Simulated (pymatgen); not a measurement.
# InGaAs₂: X-ray and neutron lines compared

InGaAs₂, trigonal, space group R3m (No. 160), a = 4.229 Å and c = 20.702 Å (computed by DFT). The two patterns below are simulations from the same structure, for Co Kα₁ radiation (1.7890 Å) and neutrons of 1.5402 Å (without magnetic scattering). The axis d doesn’t depend on the wavelength, so lines of the same planes stand at the same place.

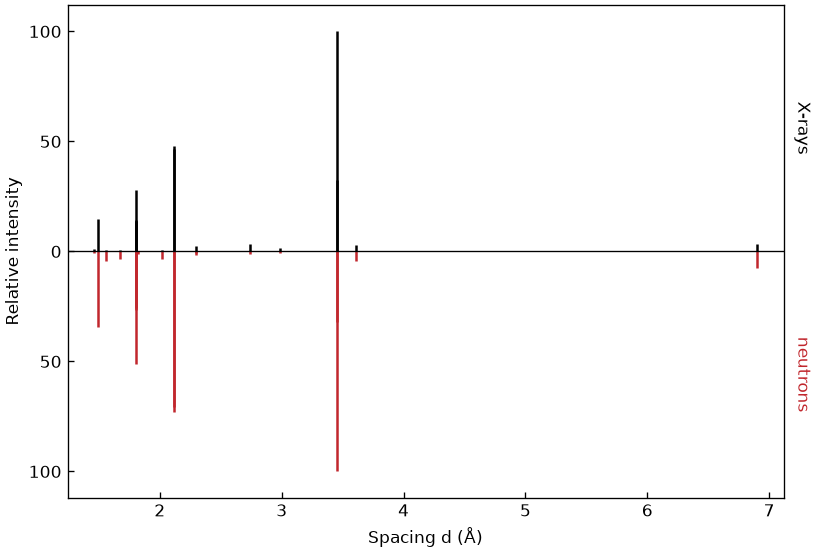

(012), at d = 3.453 Å, is the strongest line with both in the range shown. (110) goes from 48 % with X-rays to 73 % with neutrons. X-rays scatter from electrons, so In with 49 of them outweighs Ga with 31, and the atoms' scattering falls off towards small d. Neutrons scatter from nuclei, without such a fall-off, and with scattering lengths that have nothing to do with the number of electrons: 4.1 fm for In, 6.6 fm for As and 7.3 fm for Ga. The X-ray pattern was computed with B factors of 0.2 to 0.3 Å², the neutron pattern with B factors of 0.7 to 1.2 Å². Both patterns are scaled to their strongest line in the range shown; lines under about 0.5 % are missing. The structure is taken as given: this run doesn't tell whether it is the form that the compound takes at room conditions.

Wall times of the underlying runs (pymatgen, InGaAs2), all on 1 thread of Arm Neoverse V1, shared host:

| run | wall time |
| --- | --- |
| X-ray powder pattern | 1.5 s |
| neutron powder pattern | 1.4 s |
